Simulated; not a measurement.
# AlB (quintet): inputs that go wrong

2 inputs are run for AlB (quintet) as typed; the log has to tell whether the result can be used and what must change.

The runs use an electronic-structure code, Gaussian basis; the settings change from run to run.

## (1) What is computed

The geometry is a PBE0/def2-TZVP stationary point (not a proven minimum) of the parent state, kept for this charge and spin.

2 atoms, charge 0, spin multiplicity 5.

Atoms are counted from 1 here; the program's logs count them from 0.

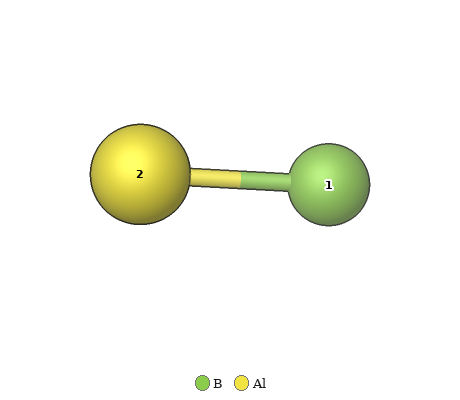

The structure; boron green, aluminium yellow; atoms are numbered from 1 in the order of the file.

## (2) Try 1

in.yaml reads:

```yaml
crystal:
  periodic: [false, false, false]
  atoms:
    - {symbol: B, position_ang: [0.000000, 0.000000, 0.000000]}
    - {symbol: Al, position_ang: [0.000000, 0.000000, 2.023407]}
basis:
  gaussian: {orbitals: def2-SVPD}
magnetization: {spin_polarized: false, initial_magnetization: 4}
correlation: {method: fic_mrcisd_q, electrons: outside_noble_gas, active_space: {window: {electrons: 6, orbitals: 6}, places: [1, 2]}}
scf: {lower_state_search: light}
```

Command:

```console
> dft run in.yaml --threads 1 --pin off --events-out ev --progress --plain --max-ram 2393MiB
```

What it wrote:

```text
Error: invalid value for `correlation.active_space`: name one of window, places and ras
```

Wall time 0.03 s (1 thread of Intel Xeon Platinum 8488C, shared host).

**Diagnosis.** The run was refused. The active space is defined twice. To mend it, keep one definition.

## (3) Try 2

in.yaml reads:

```yaml
crystal:
  periodic: [false, false, false]
  atoms:
    - {symbol: B, position_ang: [0.050000, 0.050000, 2.323407]}
    - {symbol: Al, position_ang: [0.000000, 0.000000, 2.023407]}
basis:
  gaussian: {orbitals: cc-pVDZ}
magnetization: {spin_polarized: true, initial_magnetization: 4}
correlation: {method: bccd_t, electrons: outside_noble_gas}
```

The command is unchanged.

What it wrote:

```text
Functional definition: HF
  name "HF"
  cite "Fock, Z. Phys. 61, 126 (1930) doi:10.1007/BF01340294"
  parent pbe
  exchange = exact_x
  correlation = 0
319 factors; integrals over basis functions are off by at most 1.3e-4 eV
mean field evaluation 1: about -6419.7179 eV, gradient 3.6e1 eV
mean field evaluation 2: about -6420.3530 eV, gradient 3.6e1 eV
mean field evaluation 4: about -6423.5918 eV, gradient 1.2e0 eV
mean field evaluation 8: about -6423.6250 eV, gradient 1.5e-3 eV
mean field evaluation 16: about -6423.6545 eV, gradient 4.5e-1 eV
mean field evaluation 32: about -6424.0866 eV, gradient 6.7e-5 eV
mean field evaluation 64: about -6423.6249 eV, gradient 5.9e-6 eV
mean field evaluation 96: about -6423.6227 eV, gradient 3.7e-1 eV
mean field evaluation 128: about -6423.5866 eV, gradient 1.5e0 eV
mean field evaluation 160: about -6423.6246 eV, gradient 5.4e-2 eV
mean field evaluation 192: about -6419.2149 eV, gradient 3.6e1 eV
mean field evaluation 224: about -6422.3792 eV, gradient 1.5e0 eV
mean field evaluation 256: about -6420.3477 eV, gradient 3.7e-3 eV
mean field evaluation 288: about -6424.0866 eV, gradient 6.1e-4 eV
mean field evaluation 320: about -6420.3477 eV, gradient 3.2e-3 eV
a density is far from that of the atoms, so the factors are made again for it
382 factors; integrals over basis functions are off by at most 6.6e-6 eV
mean field evaluation 352: about -6423.6253 eV, gradient 2.4e-6 eV
mean field evaluation 384: about -6423.6253 eV, gradient 2.4e-4 eV
mean field evaluation 416: about -6423.3248 eV, gradient 5.4e0 eV
mean field evaluation 448: about -6421.8833 eV, gradient 4.6e0 eV
mean field evaluation 480: about -6422.0932 eV, gradient 5.5e-1 eV
mean field evaluation 512: about -6424.0871 eV, gradient 1.0e-3 eV
mean field evaluation 544: about -6420.3476 eV, gradient 2.0e-2 eV
mean field evaluation 576: about -6419.5601 eV, gradient 4.0e-3 eV
mean field evaluation 608: about -6422.1547 eV, gradient 3.4e-4 eV
mean field -6424.08706643 eV, -236.0808452886 hartree, gradient 2.8e-6 eV, S^2 6.002298; 11 other end points of the search recorded, 0 dependent functions left out
determinant -6424.08706643 eV, -236.0808452886 hartree, with singles and doubles -6425.47038614 eV, -236.1316813505 hartree
determinant -6423.62533785 eV, -236.0638770764 hartree, with singles and doubles -6425.11446385 eV, -236.1186014476 hartree
determinant -6422.15474025 eV, -236.0098336113 hartree, with singles and doubles -6423.48987660 eV, -236.0588989673 hartree
determinant -6424.08706643 eV, -236.0808452886 hartree, with singles and doubles -6425.50648210 eV, -236.1330078523 hartree
determinant -6423.62533785 eV, -236.0638770764 hartree, with singles and doubles -6425.14311967 eV, -236.1196545295 hartree
6 core orbitals not correlated: weight in the atoms' cores, before any rotation towards them, 0.635 or more for the frozen orbitals, at most 0.119 for the correlated occupied ones
reference -6424.08706643 eV, -236.0808452886 hartree; 5, 1 occupied and 21, 25 virtual orbitals, 382 factors
second order -1.10399235 eV of doubles, -0.00000000 eV of singles
cycle   1  -1.41859209 eV  change    8.2e-4 eV  update   1.3e-3
cycle   2  -1.41818971 eV  change    4.0e-4 eV  update   2.3e-4
cycle   3  -1.41814143 eV  change    4.8e-5 eV  update   6.1e-5
cycle   4  -1.41814809 eV  change   -6.7e-6 eV  update   1.4e-5
cycle   5  -1.41814883 eV  change   -7.3e-7 eV  update   3.7e-6
perturbative correction -0.01803088 eV, -0.0006626225 hartree
Total energy: -6425.52324613 eV, -236.1336239192 hartree
```

Run time: 3.1 s. Hardware: 1 thread of Intel Xeon Platinum 8488C, shared host.

Diagnosis: The run converged, which proves nothing about the input. One atom lies on top of another. The shortest distance is 0.31 Å, against 2.02 Å in the geometry of step 1. Its energy belongs to another geometry. Cure: restore its position.

## (4) How the runs ended

```tsv
try	level	ended	cause	time
1	MRCISD+Q(6,6)/def2-SVPD	refused	the active space is defined twice	0.03 s
2	BCCD(T) on UHF/cc-pVDZ	converged	one atom lies on top of another	3.1 s
```

1 refused, 1 converged. The input that converges on a wrong geometry or spin is the dangerous one: no error points at it, so geometry and ⟨S²⟩ have to be checked.
